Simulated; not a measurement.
**Single-point calculation, with input and output: Rb3FeF6 (part 1 of 2)**

- system: Rb3FeF6 (10 atoms in the cell)
- method: DFT PBE+U, scalar-relativistic, plane waves, PAW, Ueff = 5.3 eV on Fe d, spin-polarised

The structure derives from a Materials Project entry. Figures and captions count atoms from 1; the log counts them from 0 in places.

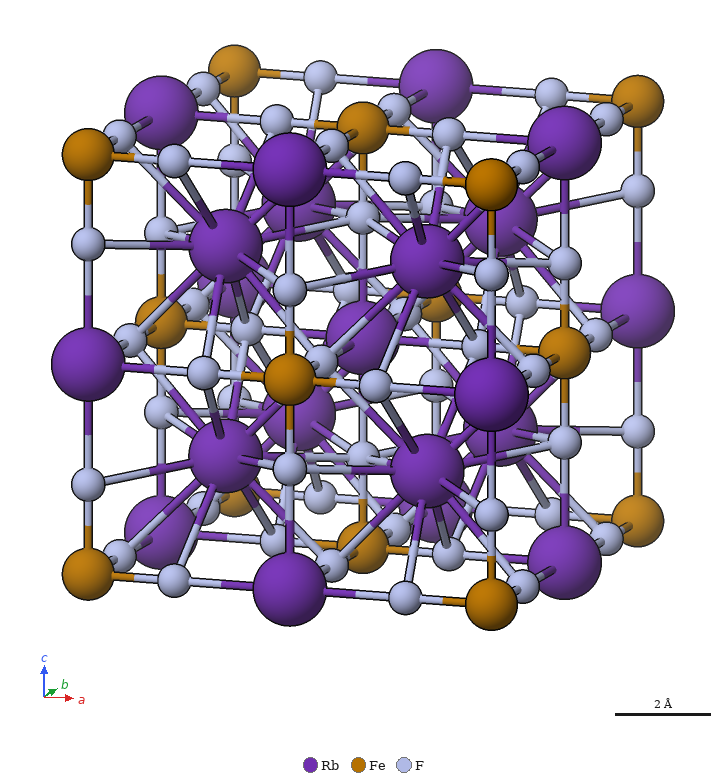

Fig. 1: The structure (ball-and-stick view of the cell 4 times as large as that of the calculation, set on its symmetry axes, seen slightly off an axis).

Input file:
```yaml
crystal:
  lattice:
    - [0.0, 4.5317748, 4.5317748]
    - [4.5317748, 0.0, 4.5317748]
    - [4.5317748, 4.5317748, 0.0]
  atoms:
    - { symbol: Rb, position: [0.25, 0.25, 0.25] }
    - { symbol: Rb, position: [0.75, 0.75, 0.75] }
    - { symbol: Rb, position: [0.5, 0.5, 0.5] }
    - { symbol: Fe, position: [0.0, 0.0, 0.0], spin: 4.0 }
    - { symbol: F, position: [0.78654077, 0.21345923, 0.21345923] }
    - { symbol: F, position: [0.21345923, 0.78654077, 0.78654077] }
    - { symbol: F, position: [0.21345923, 0.78654077, 0.21345923] }
    - { symbol: F, position: [0.78654077, 0.21345923, 0.78654077] }
    - { symbol: F, position: [0.21345923, 0.21345923, 0.78654077] }
    - { symbol: F, position: [0.78654077, 0.78654077, 0.21345923] }
magnetization:
  spin_polarized: true
basis:
  ecutwfc: 420
  fft_grid_basis: typed
kpoints:
  mp_grid: { grid: [6, 6, 6] }
hamiltonian:
  xc: pbe
  hubbard: { sites: [{ species: Fe, l: d, u_eff: 5.3 }] }
  pseudopotentials: { kind: paw }
scf:
  occupations: { method: gaussian, width: 0.05 }
output:
  forces: true
  stress: true
  eigenvalues: true
  bader: true
  write_density: true
  volumetric_format: npy
  populations: true
  elf: true
```

Hardware: 2 threads of Arm Neoverse N1, 98 GiB of memory available, shared host.

Launched with:
```bash
dft run input.yaml --threads 2 --pin off --max-ram 4096MiB --backend cpu --events-out ev --progress --plain --runs-dir out
```

Output:
```
Rb: projections on atomic orbitals take those of the free atom [Ar 3d10] 4s2 4p6 5s1, of charge +0.00 (hamiltonian.pseudopotentials.projection_atoms); the dataset's partial waves leave at most 2.5e-6 of an orbital's norm unspanned inside its sphere
Fe: projections on atomic orbitals take those of the free atom [Ne] 3s2 3p6 3d6 4s2, of charge +0.00 (hamiltonian.pseudopotentials.projection_atoms); the dataset's partial waves leave at most 1.1e-6 of an orbital's norm unspanned inside its sphere
F: projections on atomic orbitals take those of the free atom [He] 2s2 2p5, of charge +0.00 (hamiltonian.pseudopotentials.projection_atoms); the dataset's partial waves leave at most 1.6e-8 of an orbital's norm unspanned inside its sphere
Engine: dft, aarch64-unknown-linux-gnu
Pseudopotentials: kind: paw
Pseudopotential: Rb, paw, valence charge 9, recommended cutoff 420 eV (normal), Rb.paw
Pseudopotential: Fe, paw, valence charge 16, recommended cutoff 420 eV (normal), Fe.paw
Pseudopotential: F, paw, valence charge 7, recommended cutoff 420 eV (normal), F.paw
Functional definition: PBE
  parameter kappa = 0.804
  parameter beta = 0.06672455060314922
  exchange = pbe_x(kappa = kappa, mu = beta*pi^2/3)
  correlation = pbe_c(beta = beta)
Crystal: 10 atoms, lattice volume = 186.138 Å³
Basis set: ecut = 420 eV, 3695 PW (Γ), exchange–correlation on 90×90×90 points (8 copies of the dense FFT grid, shifted against one another)
Bands: 55, of which v1, the nominal top of the filled ones, is band 43 counted from 1 (42 counted from 0)
Symmetry: 48 space group operations
Space group: Fm-3m (ITA 225), of the structure as read, at distance tolerance 5.7e-5 Å
Magnetic group: BNS 225.116 (UNI 1618), of the structure as read, at distance tolerance 5.7e-5 Å
k-points: 16 of 216
Non-local potential: Rb, projectors of the file, l = 0: 3, l = 1: 2, l = 2: 2
Non-local potential: Fe, projectors of the file, l = 0: 3, l = 1: 2, l = 2: 3, l = 3: 1
Non-local potential: F, projectors of the file, l = 0: 2, l = 1: 2, l = 2: 1
PAW form: soft (Blöchl's): semilocal exchange-correlation on the pseudo side does not see the compensation charge
PAW one-centre angular grid: Rb, 110 points (default); XC on 64 Gauss nodes
PAW one-centre angular grid: Fe, 590 points (default); XC on 64 Gauss nodes
PAW one-centre angular grid: F, 110 points (default); XC on 64 Gauss nodes
Initial density: superposition of atomic densities (chi_scale 0.1, normalization cell, long waves kept (reshape's long-wave potential 0.03 eV rms))
Starting moments: Σ|m| = 4 μB on 1 of 10 sites
Initial wavefunctions: pseudopotential atomic-orbital guess
Functional: x = pbe(κ = 0.804, μ = 0.2195149727645171), c = pbe(β = 0.06672455060314922)
SCF iter   1: F=—  HF=-19152.125963 eV  |F-HF|=—  |Δ(HF+E_count)|=         —  Δρ=1.90e-1 (↑9.56e-2 ↓1.90e-1)  dr2=1.28e2  dr2_m=6.36e0  M=2.329 μB ∫|m|=2.349 μB  β_m=0.30  ethr=3.10e-3  ⟨swp⟩=8.8  Hψ=8094  notcnv=0  defer=5
preconditioner: auto → Kerker (q_TF=auto, 2.394 Å⁻¹)  [metal: Δε(μ)=0.002 eV  Ē_g=12.976 eV  σ=0.050 eV  W_gap=0.02  n_scr=50 (ndim 8)  ℏωp=22.9 eV  f_vac=0.009  D(μ)=29.86/eV (n_scr^D=530)]
spin=Collinear: Kerker preconditioning applied to the charge; magnetization (m = ρ↑ − ρ↓) channel mixes plain (no charge-response kernel on spin).
SCF iter   2: F=—  HF=-19142.766514 eV  |F-HF|=—  |Δ(HF+E_count)|=    9.36e0  Δρ=7.82e-2 (↑2.67e-2 ↓7.82e-2)  dr2=1.34e1  dr2_m=3.14e0  M=5.000 μB ∫|m|=5.001 μB  β_m=1.00  ethr=3.10e-3  ⟨swp⟩=4.5  Hψ=4991  notcnv=0  defer=99
preconditioner: auto → Resta (q_TF=auto, 2.394 Å⁻¹)  ε∞=4.2  [insulator: Δε(μ)=1.732 eV  Ē_g=11.709 eV  σ=0.050 eV  W_gap=1.00  n_scr=50 (ndim 8)  ℏωp=20.9 eV  f_vac=0.012  D(μ)=0.00/eV (n_scr^D=0)  ε∞_Penn≈4.2]
spin=Collinear: Resta preconditioning applied to the charge; magnetization (m = ρ↑ − ρ↓) channel mixes plain (no charge-response kernel on spin).
SCF iter   3: F=—  HF=-19140.397544 eV  |F-HF|=—  |Δ(HF+E_count)|=    2.37e0  Δρ=2.67e-2 (↑2.06e-2 ↓2.67e-2)  dr2=6.42e0  dr2_m=2.99e-2  M=5.000 μB ∫|m|=5.013 μB  β_m=1.00  ethr=3.10e-3  ⟨swp⟩=3.5  Hψ=3941  notcnv=0  defer=163
SCF iter   4: F=—  HF=-19139.808576 eV  |F-HF|=—  |Δ(HF+E_count)|=   5.89e-1  Δρ=2.18e-2 (↑1.46e-2 ↓2.18e-2)  dr2=1.43e0  dr2_m=9.50e-2  M=5.000 μB ∫|m|=5.008 μB  β_m=0.30  ethr=3.10e-3  ⟨swp⟩=4.0  Hψ=4200  notcnv=0  defer=186
SCF iter   5: F=—  HF=-19139.693712 eV  |F-HF|=—  |Δ(HF+E_count)|=   1.15e-1  Δρ=7.33e-3 (↑6.75e-3 ↓7.33e-3)  dr2=3.06e-1  dr2_m=5.38e-3  M=5.000 μB ∫|m|=5.018 μB  β_m=1.00  ethr=1.68e-3  ⟨swp⟩=3.5  Hψ=3681  notcnv=0  defer=185
SCF iter   6: F=—  HF=-19139.883782 eV  |F-HF|=—  |Δ(HF+E_count)|=   1.90e-1  Δρ=5.42e-3 (↑5.42e-3 ↓5.21e-3)  dr2=1.63e-1  dr2_m=1.15e-4  M=5.000 μB ∫|m|=5.021 μB  β_m=1.00  ethr=3.60e-4  ⟨swp⟩=3.2  Hψ=3248  notcnv=0  defer=183
SCF iter   7: F=—  HF=-19139.958387 eV  |F-HF|=—  |Δ(HF+E_count)|=   7.46e-2  Δρ=3.56e-3 (↑2.24e-3 ↓3.56e-3)  dr2=2.93e-2  dr2_m=2.98e-3  M=5.000 μB ∫|m|=5.020 μB  β_m=0.30  ethr=1.92e-4  ⟨swp⟩=3.0  Hψ=3292  notcnv=0  defer=183
SCF iter   8: F=—  HF=-19140.007863 eV  |F-HF|=—  |Δ(HF+E_count)|=   4.95e-2  Δρ=7.54e-4 (↑7.54e-4 ↓6.52e-4)  dr2=6.12e-4  dr2_m=6.18e-4  M=5.000 μB ∫|m|=5.022 μB  β_m=1.00  ethr=3.45e-5  ⟨swp⟩=2.5  Hψ=3383  notcnv=0  defer=185
SCF iter   9: F=—  HF=-19140.035571 eV  |F-HF|=—  |Δ(HF+E_count)|=   2.77e-2  Δρ=4.55e-4 (↑2.83e-4 ↓4.55e-4)  dr2=6.86e-4  dr2_m=6.55e-5  M=5.000 μB ∫|m|=5.023 μB  β_m=1.00  ethr=7.20e-7  ⟨swp⟩=2.0  Hψ=3051  notcnv=0  defer=185
SCF iter  10: F=—  HF=-19140.050053 eV  |F-HF|=—  |Δ(HF+E_count)|=   1.45e-2  Δρ=3.39e-4 (↑2.08e-4 ↓3.39e-4)  dr2=3.35e-4  dr2_m=1.62e-5  M=5.000 μB ∫|m|=5.023 μB  β_m=1.00  ethr=7.20e-7  ⟨swp⟩=2.0  Hψ=2922  notcnv=0  defer=185
SCF iter  11: F=—  HF=-19140.057675 eV  |F-HF|=—  |Δ(HF+E_count)|=   7.62e-3  Δρ=1.85e-4 (↑8.28e-5 ↓1.85e-4)  dr2=1.30e-4  dr2_m=1.45e-5  M=5.000 μB ∫|m|=5.024 μB  β_m=1.00  ethr=3.94e-7  ⟨swp⟩=2.0  Hψ=2681  notcnv=0  defer=185
SCF iter  12: F=—  HF=-19140.061670 eV  |F-HF|=—  |Δ(HF+E_count)|=   4.00e-3  Δρ=1.68e-4 (↑7.85e-5 ↓1.68e-4)  dr2=1.56e-4  dr2_m=7.17e-6  M=5.000 μB ∫|m|=5.024 μB  β_m=0.30  ethr=1.53e-7  ⟨swp⟩=2.0  Hψ=2691  notcnv=0  defer=185
Mixer restart at iter 12: flushing history
spin-set hold released at iteration 12 (site moments contracting): the magnetisation degrees of freedom join the quasi-Newton model from the next iteration; the mixer history was flushed
SCF iter  13: F=—  HF=-19140.063847 eV  |F-HF|=—  |Δ(HF+E_count)|=   2.18e-3  Δρ=1.42e-4 (↑6.39e-5 ↓1.42e-4)  dr2=8.69e-5  dr2_m=1.10e-5  M=5.000 μB ∫|m|=5.024 μB  β_m=0.65  ethr=1.53e-7  ⟨swp⟩=2.2  Hψ=2778  notcnv=0  defer=185
SCF iter  14: F=—  HF=-19140.066120 eV  |F-HF|=—  |Δ(HF+E_count)|=   2.27e-3  Δρ=9.59e-5 (↑4.65e-5 ↓9.59e-5)  dr2=2.75e-5  dr2_m=3.62e-6  M=5.000 μB ∫|m|=5.024 μB  β_m=0.65  ethr=1.02e-7  ⟨swp⟩=2.5  Hψ=3095  notcnv=0  defer=185
SCF iter  15: F=—  HF=-19140.066118 eV  |F-HF|=—  |Δ(HF+E_count)|=   2.39e-6  Δρ=5.34e-5 (↑3.93e-5 ↓5.34e-5)  dr2=7.11e-6  dr2_m=6.22e-7  M=5.000 μB ∫|m|=5.024 μB  β_m=0.63  ethr=3.24e-8  ⟨swp⟩=2.0  Hψ=2911  notcnv=0  defer=185
SCF iter  16: F=—  HF=-19140.066118 eV  |F-HF|=—  |Δ(HF+E_count)|=   2.62e-7  Δρ=2.27e-5 (↑8.85e-6 ↓2.27e-5)  dr2=9.40e-7  dr2_m=1.53e-7  M=5.000 μB ∫|m|=5.024 μB  β_m=0.81  ethr=8.37e-9  ⟨swp⟩=2.0  Hψ=2717  notcnv=0  defer=185
SCF iter  17: F=—  HF=-19140.066118 eV  |F-HF|=—  |Δ(HF+E_count)|=   2.94e-7  Δρ=8.00e-6 (↑4.65e-6 ↓8.00e-6)  dr2=1.72e-7  dr2_m=1.63e-8  M=5.000 μB ∫|m|=5.024 μB  β_m=0.81  ethr=1.11e-9  ⟨swp⟩=2.0  Hψ=2241  notcnv=0  defer=185
iter 18 met the thresholds in force, and the SCF goes on: an eigenvalue changes by 0.33 meV, over its tolerance of 0.07 meV (output.eigenvalues, Limitations)
SCF iter  18: F=-19140.066118 eV  HF=-19140.066118 eV  |F-HF|=1.67e-8  |Δ(HF+E_count)|=   1.84e-8  Δρ=2.48e-6 (↑2.48e-6 ↓2.05e-6)  dr2=2.26e-8  dr2_m=3.58e-10  M=5.000 μB ∫|m|=5.024 μB  β_m=0.73  ethr=1.18e-10  ⟨swp⟩=12.9  Hψ=8699  notcnv=0
iter 19 met the thresholds in force, and the SCF goes on: an eigenvalue changes by 0.15 meV, over its tolerance of 0.06 meV (output.eigenvalues, Limitations)
SCF iter  19: F=-19140.066118 eV  HF=-19140.066118 eV  |F-HF|=5.60e-10  |Δ(HF+E_count)|=   5.14e-9  Δρ=6.60e-7 (↑5.17e-7 ↓6.60e-7)  dr2=2.94e-9  dr2_m=4.36e-11  M=5.000 μB ∫|m|=5.024 μB  β_m=1.00  ethr=2.66e-11  ⟨swp⟩=2.0  Hψ=4781  notcnv=0
Mixer restart at iter 19: flushing history
SCF iter  20: F=-19140.066118 eV  HF=-19140.066118 eV  |F-HF|=5.32e-9  |Δ(HF+E_count)|=   1.66e-9  Δρ=1.11e-6 (↑6.45e-7 ↓1.11e-6)  dr2=5.34e-9  dr2_m=1.34e-10  M=5.000 μB ∫|m|=5.024 μB  ethr=3.46e-12  ⟨swp⟩=1.0  Hψ=4776  notcnv=0
SCF 1 converged in 20 iterations: F = -19140.066118 eV  dr2 = 5.34e-9
  greatest PAW one-centre occupation: 1.002 electrons in one spin orbital (limit 2), on the Fe atom at site 3 (counted from 0), in its partial waves of l = 1
```

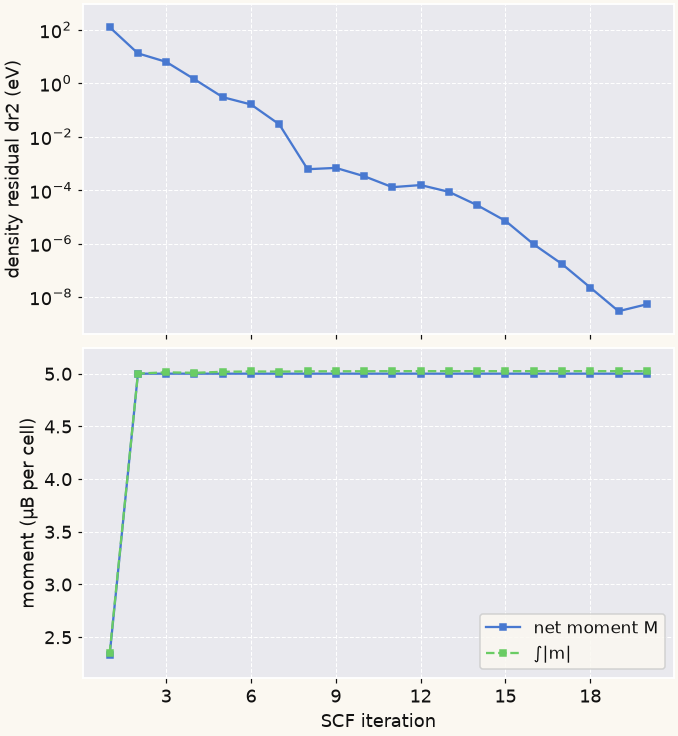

Fig. 2: Convergence of the self-consistent field: density residual dr2 and magnetic moment against the SCF iteration. The residual falls almost steadily, with no more than small rises. The net moment goes from 2.3 to 5.0 μB per cell.

Cost: the run behind this (10 atoms in its input) took 93 s of wall time on 2 threads of Arm Neoverse N1. The machine was shared with other jobs. The program was a development build.
